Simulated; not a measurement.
# Single-point calculation of Zr2N

Zr2N (P4₂/mnm, 6 atoms in the cell), computed with DFT, r2SCAN, plane waves, PAW, no spin polarisation.

The structure derives from a Materials Project entry. Some settings of this run were made unusual or wrong on purpose. Figures and captions count atoms from 1; the log counts them from 0 in places.

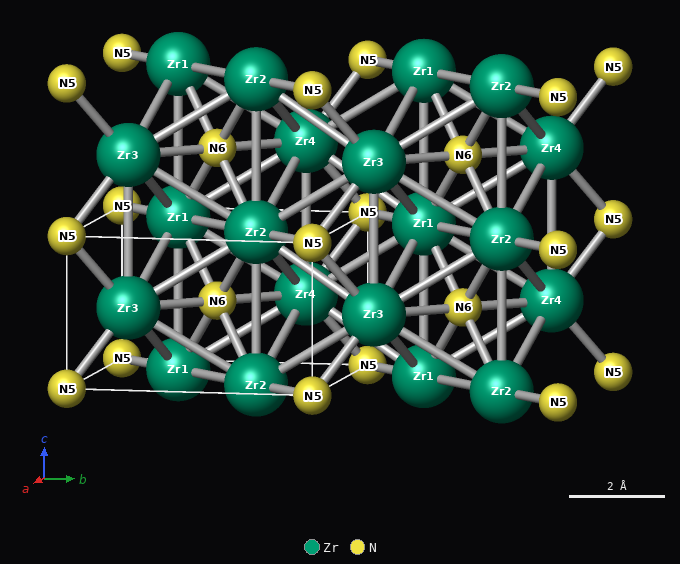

Figure 1. The input geometry (ball-and-stick view of the cell of the calculation, repeated 1 × 2 × 2, seen slightly off an axis; atoms are numbered from 1 in the order of the input). Near neighbours in the crystal (not all of them lie inside the picture): Zr has 3 N at 2.21 to 2.23 Å and 11 Zr at 3.07 to 3.24 Å; N has 6 Zr at 2.21 to 2.23 Å.

## Input file
```yaml
crystal:
  lattice:
    - [5.3008443241, 0.0, 0.0]
    - [0.0, 5.3008443241, 0.0]
    - [0.0, 0.0, 3.2399347728]
  atoms:
    - { symbol: Zr, position: [0.2953771401, 0.2953771401, 0.0] }
    - { symbol: Zr, position: [0.7046228599, 0.7046228599, 0.0] }
    - { symbol: Zr, position: [0.7953771401, 0.2046228599, 0.5] }
    - { symbol: Zr, position: [0.2046228599, 0.7953771401, 0.5] }
    - { symbol: "N", position: [0.0, 0.0, 0.0] }
    - { symbol: "N", position: [0.5, 0.5, 0.5] }
basis:
  ecutwfc: 500
kpoints:
  mp_grid: { grid: [8, 8, 10] }
hamiltonian:
  xc: r2scan
scf:
  occupations: { method: gaussian, width: 5.0 }
  max_iter: 100
output:
  forces: true
  eigenvalues: true
  stress: true
```

Command:
```bash
dft run input.yaml --threads 1 --pin off --max-ram 2560MiB --backend cpu --events-out ev --progress --plain --runs-dir out
```

## Log
```
band count auto-derived: 66 (N_el = 58.0; filled up to band 29; 35 by the electrons, moments and atoms)
Engine: dft, x86_64-unknown-linux-gnu
Pseudopotentials: kind: paw
Pseudopotential: Zr, paw, valence charge 12, recommended cutoff 500 eV (meta_gga), Zr.paw
Pseudopotential: N, paw, valence charge 5, recommended cutoff 500 eV (meta_gga), N.paw
Functional definition: r2SCAN
  parameter k0 = 0.174
  parameter k1 = 0.065
  parameter a1 = 4.9479
  exchange = r2scan_x(k0 = k0, k1 = k1, a1 = a1)
  correlation = r2scan_c
Crystal: 6 atoms, lattice volume = 91.039 Å³
Basis set: ecut = 500 eV, 2343 PW (Γ), exchange–correlation on 160×160×96 points (64 copies of the dense FFT grid, shifted against one another)
Bands: 66, of which v1, the nominal top of the filled ones, is band 29 counted from 1 (28 counted from 0)
Symmetry: 16 space group operations
Space group: P42/mnm (ITA 136), of the structure as read, at distance tolerance 4.5e-5 Å
k-points: 90 of 640
Non-local potential: Zr, projectors of the file, l = 0: 3, l = 1: 2, l = 2: 2, l = 3: 2
Non-local potential: N, projectors of the file, l = 0: 2, l = 1: 2, l = 2: 1
PAW form: soft (Blöchl's): semilocal exchange-correlation on the pseudo side does not see the compensation charge
PAW frozen core: Zr, regenerated for the run's functional (the file was generated under x = pbe(κ = 0.804, μ = 0.2195149727645171), c = pbe(β = 0.06672455060314922))
PAW frozen core: N, regenerated for the run's functional (the file was generated under x = pbe(κ = 0.804, μ = 0.2195149727645171), c = pbe(β = 0.06672455060314922))
PAW one-centre angular grid: Zr, 590 points (default); XC on 160 Gauss nodes
PAW one-centre angular grid: N, 302 points (default); XC on 160 Gauss nodes
Initial density: superposition of atomic densities (neutral atoms: chi_scale 0, normalization atom), corrected by the library's trained network
Initial wavefunctions: pseudopotential atomic-orbital guess
Functional: x = r2scan, c = r2scan; τ floored in thin density (d = 2e-4 eV/Å³)
SCF iter   1: F=—  HF=-17578.062641 eV  |F-HF|=—  |Δ(HF+E_count)|=         —  Δρ=2.10e-2  dr2=4.61e-1  dr2_τ=3.18e-1  ethr=1.77e-3  ⟨swp⟩=7.8  Hψ=30887  notcnv=0
preconditioner: auto → Kerker (q_TF=auto, 2.531 Å⁻¹)  [metal: Δε(μ)=0.005 eV  Ē_g=16.084 eV  σ=5.000 eV  W_gap=0.00  n_scr=22 (ndim 8)  ℏωp=19.8 eV  f_vac=0.000  D(μ)=3.30/eV (n_scr^D=22)]
SCF iter   2: F=—  HF=-17578.326389 eV  |F-HF|=—  |Δ(HF+E_count)|=   2.64e-1  Δρ=1.41e-2  dr2=1.92e-1  dr2_τ=9.71e-3  ethr=7.95e-4  ⟨swp⟩=2.1  Hψ=8551  notcnv=0
SCF iter   3: F=—  HF=-17578.307932 eV  |F-HF|=—  |Δ(HF+E_count)|=   1.85e-2  Δρ=7.15e-3  dr2=4.56e-2  dr2_τ=1.20e-2  ethr=3.31e-4  ⟨swp⟩=2.9  Hψ=9798  notcnv=0
SCF iter   4: F=—  HF=-17578.302417 eV  |F-HF|=—  |Δ(HF+E_count)|=   5.52e-3  Δρ=1.87e-3  dr2=2.02e-3  dr2_τ=1.54e-4  ethr=7.85e-5  ⟨swp⟩=1.0  Hψ=6200  notcnv=0
SCF iter   5: F=—  HF=-17578.303606 eV  |F-HF|=—  |Δ(HF+E_count)|=   1.19e-3  Δρ=5.20e-4  dr2=3.86e-4  dr2_τ=2.91e-5  ethr=3.48e-6  ⟨swp⟩=3.0  Hψ=12068  notcnv=0
SCF iter   6: F=—  HF=-17578.303607 eV  |F-HF|=—  |Δ(HF+E_count)|=   7.82e-7  Δρ=8.97e-5  dr2=9.05e-6  dr2_τ=6.61e-7  ethr=6.65e-7  ⟨swp⟩=2.0  Hψ=7530  notcnv=0
SCF iter   7: F=—  HF=-17578.303611 eV  |F-HF|=—  |Δ(HF+E_count)|=   4.42e-6  Δρ=2.61e-5  dr2=5.45e-7  dr2_τ=2.25e-8  ethr=1.56e-8  ⟨swp⟩=3.0  Hψ=11048  notcnv=0
SCF iter   8: F=-17578.303612 eV  HF=-17578.303612 eV  |F-HF|=1.21e-8  |Δ(HF+E_count)|=   3.45e-7  Δρ=7.02e-6  dr2=5.03e-8  dr2_τ=2.83e-9  ethr=1.72e-10  ⟨swp⟩=7.0  Hψ=23265  notcnv=0
SCF 1 converged in 8 iterations: F = -17578.303612 eV  dr2 = 5.03e-8
  greatest PAW one-centre occupation: 0.990 electrons in one spin orbital (limit 2), on the Zr atom at site 3 (counted from 0), in its partial waves of l = 1
```

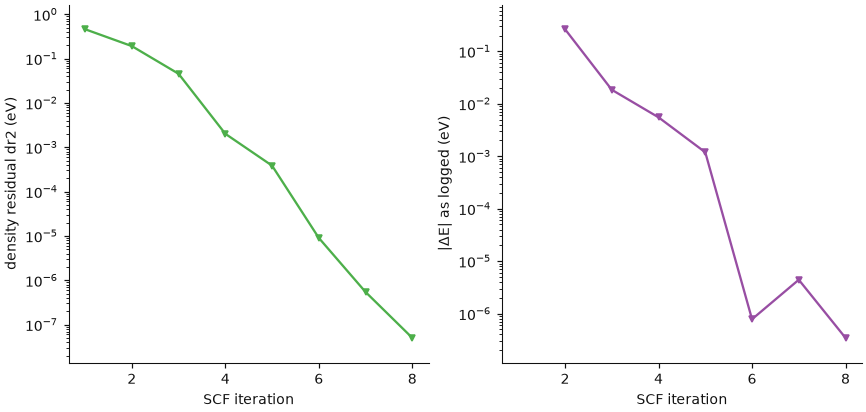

Figure 2. Convergence of the self-consistent field: density residual dr2 and size of the energy change against the SCF iteration. The residual falls at every step.

```
SCF converged after 8 iterations
Free energy (F): -17578.303612 eV
Harris-Foulkes:  -17578.303612 eV  (|F-HF|=1.21e-8)
Internal energy: -17537.317991 eV  (E = F + TS)
E sigma→0 (E₀):  -17557.810801 eV
Entropy (-TS):   -40.985621 eV (-6830.937 meV/atom)
Fermi energy:    16.182693 eV
--- Per-component energies (eV) ---
  E_band       = -224.413919
  E_kinetic    = 1636.212312
  E_local      = -2647.962524  (includes V_loc(G=0)·N_el)
  E_nonlocal   = 419.062139
  E_hartree    = 849.020778
  E_xc         = -747.832853
  E_vxc        = -1022.366703  (∫ρ·V_xc dr)
  E_paw        = -12145.774833  (= ΣΔE_a)
  E_vpaw       = -367.676526  (= ΣTr[D̂ρ^β])
  E_aug_tail   = 0.000068  (compensation charges beyond the density's cutoff)
  E_vtau       = 60.272411  (kinetic-family band-sum trace: ∫τ·v_τ [+ j·A + Jᵃ·Aᵃ] dr)
  E_ewald      = -4899.324981
  E_core_change = -0.718096  (= ΣΔE_core)
  E_smearing   = -40.985621  (= −TS)
  E_closure    = 0.000000  (closes the sum)
  Σ components = -17578.303612   (vs F -17578.303612, Δ=0.00e0)
--- Forces (eV/Å), atoms counted from 1 ---
  atom   1  Zr    -0.37441079    -0.37441079     0.00000000
  atom   2  Zr     0.37441079     0.37441079     0.00000000
  atom   3  Zr    -0.37441079     0.37441079     0.00000000
  atom   4  Zr     0.37441079    -0.37441079     0.00000000
  atom   5  N     -0.00000000    -0.00000000     0.00000000
  atom   6  N     -0.00000000     0.00000000     0.00000000
  max |Σ_I F_I| component: 2.22e-16 eV/Å
--- Stress (GPa, compression-positive) ---
       42.955906       0.000000       0.000000
        0.000000      42.955906       0.000000
        0.000000       0.000000      42.427501
  P = ⅓ Tr σ = 42.7798 GPa (427.798 kbar)
--- Band table (eV; the first three rows and the last of 90) ---
  k-point 0: bands = ["-33.4805", "-33.2824", "-33.2824", "-33.1970", "-12.1449", "-11.3236", "-11.2056", "-11.2056", "-10.8961", "-10.6422", "-10.5445", "-10.5445", "-10.3791", "-10.3639", "-10.3639", "-10.3098", "-0.6411", "1.2418", "9.7564", "9.7564", "10.3891", "11.6081", "11.6081", "11.9158", "12.3887", "14.1582", "16.4401", "17.0831", "17.1764", "17.3003", "17.3003", "17.9770", "18.0186", "18.0186", "19.0960", "19.5651", "19.5651", "19.6214", "22.1114", "22.1114", "22.5728", "22.9118", "23.0125", "23.0125", "23.1783", "23.6841", "25.9576", "25.9576", "26.8705", "27.0367", "28.7938", "28.7938", "29.0729", "30.2511", "31.2902", "31.8834", "31.8834", "32.2722", "32.2722", "32.7503", "34.8248", "35.7852", "37.2513", "37.7518", "38.2720", "38.2837"]
  k-point 1: bands = ["-33.4688", "-33.2776", "-33.2776", "-33.1989", "-12.1070", "-11.2949", "-11.1799", "-11.1799", "-10.9424", "-10.6671", "-10.6062", "-10.6062", "-10.4643", "-10.3752", "-10.3752", "-10.3298", "-0.5680", "1.2154", "9.9196", "9.9196", "10.2564", "11.6143", "11.6143", "12.1574", "12.2827", "14.3112", "16.2799", "16.5550", "16.5550", "16.6824", "17.4581", "18.2116", "18.6916", "18.6916", "19.2219", "19.4537", "19.4537", "19.9723", "22.2915", "22.2915", "22.5414", "22.6200", "22.9322", "22.9322", "23.2656", "23.4338", "26.3611", "26.3611", "26.8333", "27.4949", "28.5378", "28.6994", "28.6994", "31.1147", "31.2052", "31.6097", "31.6097", "32.6001", "32.6001", "32.9326", "34.9483", "36.1824", "36.2049", "37.2270", "37.9361", "39.3773"]
  k-point 2: bands = ["-33.4361", "-33.2650", "-33.2650", "-33.2059", "-12.0008", "-11.2125", "-11.1068", "-11.1068", "-11.0530", "-10.7754", "-10.7600", "-10.7600", "-10.6520", "-10.4153", "-10.4153", "-10.3894", "-0.3774", "1.1235", "10.0700", "10.3274", "10.3274", "11.6200", "11.6200", "11.9992", "12.7129", "14.7139", "15.7292", "15.7292", "15.8915", "16.0963", "17.8373", "18.8721", "19.1381", "19.1381", "19.4299", "19.4299", "19.4511", "20.9427", "22.1853", "22.1934", "22.7063", "22.7063", "22.8018", "22.8171", "22.8171", "23.7449", "25.9223", "27.3515", "27.3515", "28.4993", "28.5076", "28.5076", "29.3497", "30.9072", "31.4010", "31.6403", "31.6403", "32.4474", "32.4474", "33.4871", "34.5958", "34.9996", "36.5954", "37.9428", "38.2062", "38.4815"]
  k-point 89: bands = ["-33.2805", "-33.2805", "-33.2382", "-33.2382", "-11.8682", "-11.8682", "-11.4585", "-11.4585", "-10.7236", "-10.7236", "-10.6758", "-10.6758", "-10.6570", "-10.6570", "-10.4800", "-10.4800", "0.3135", "0.3135", "10.8483", "10.8483", "10.9102", "10.9102", "11.1462", "11.1462", "14.3622", "14.3622", "15.3583", "15.3583", "16.0601", "16.0601", "17.6518", "17.6518", "19.0825", "19.0825", "20.7611", "20.7611", "21.7417", "21.7417", "22.6206", "22.6206", "22.6841", "22.6841", "23.8869", "23.8869", "24.4092", "24.4092", "24.9805", "24.9805", "28.4900", "28.4900", "28.7115", "28.7115", "29.9941", "29.9941", "31.2816", "31.2816", "33.0465", "33.0465", "33.0674", "33.0674", "33.5782", "33.5782", "36.7880", "36.7880", "37.7170", "37.7170"]
```

## What the run reported

```tsv
quantity	value
outcome	converged
space group (tolerance 0.01 Å)	P4₂/mnm (136)
electrons treated	58
free energy	−17578.3036 eV
Fermi energy	16.183 eV
gap on the k-point mesh	none (metallic)
pressure	42.78 GPa
largest force (length of the vector)	0.529 eV/Å
hardware	1 thread of AMD EPYC (Zen 3), 32 GiB of memory available, shared host
wall time	55 s
peak memory	0.89 GiB
```

## What went wrong

This input holds a deliberate fault: a smearing of electronvolts (`scf.occupations`). So wide a smearing fills empty bands and washes out gaps and moments. The run converged all the same; its numbers are those of the faulty input and shouldn't be used.
